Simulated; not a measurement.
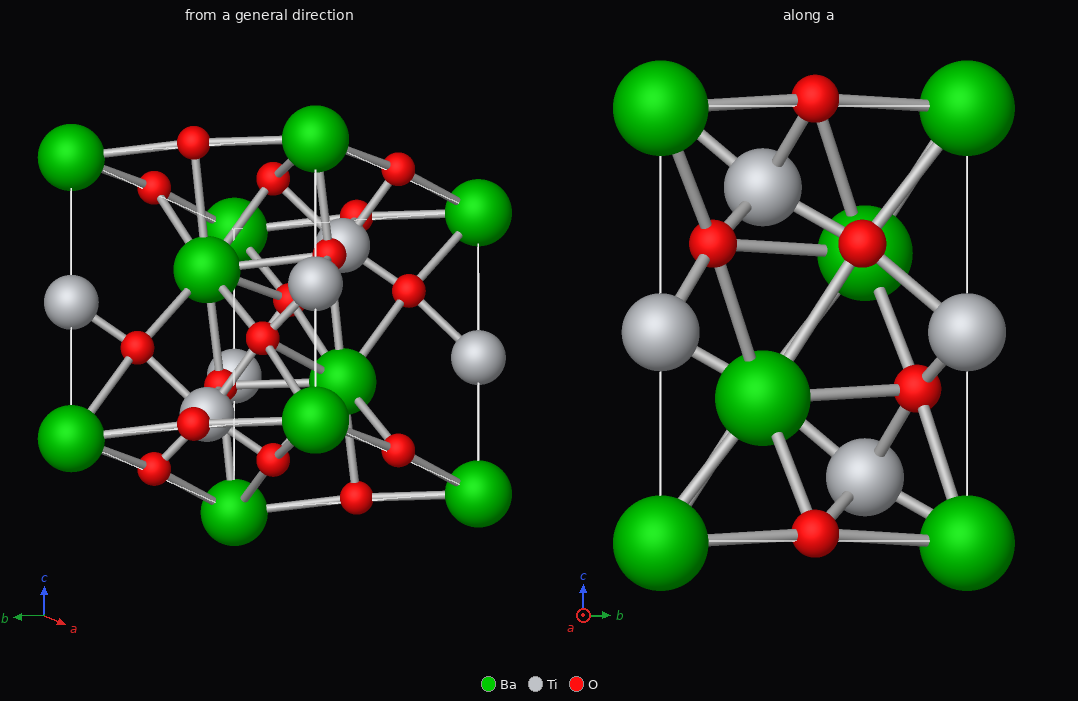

Drawn in the ball-and-stick manner and seen from a general direction and along the a axis. Thin lines show the conventional unit cell, with boundary atoms drawn in all their periodic places.

The cell is given by a = 5.766 Å, b = 5.766 Å, c = 7.090 Å, α = 90.00°, β = 90.00°, γ = 120.00°.

Bonds shown: Ba–O up to 3.52 Å, O–Ti up to 2.35 Å (cut-off distances).

What ratio of elements does the structure have?

Answer. BaTiO₃. The cell holds 3 Ba, 3 Ti, 9 O, counting shared atoms by their share.

Which of the Bravais lattices applies?

Answer. Rhombohedral (trigonal R) lattice; the crystal system is trigonal.

State the space group and its number.

Answer. R3m (No. 160), with Ba on 3a, Ti on 3a and O on 9b.

Give the coordination environment of Ti.

Answer. Six O in a distorted octahedral arrangement at about 1.9 to 2.2 Å.

How far does the bonding extend?

Answer. The bonds build a three-dimensional framework.

The initial geometry was a structure as deposited in the Crystallography Open Database. The cell was then strained or its atoms displaced on purpose. The atoms were relaxed in a fixed cell with DFT, PBE, plane-wave PAW, scalar-relativistic, frozen cores.

Cost: the run behind this (5 atoms in its input) took 2.1 min (wall time) on one thread of Intel Xeon at 2.5 GHz (Skylake/Cascade Lake), with a peak memory of 0.46 GiB. Command: `dft run input.yaml --threads 1 --pin off --max-ram 3072MiB --backend cpu --events-out ev --progress --plain --runs-dir out`. The host was shared with other jobs. The program was a development build.
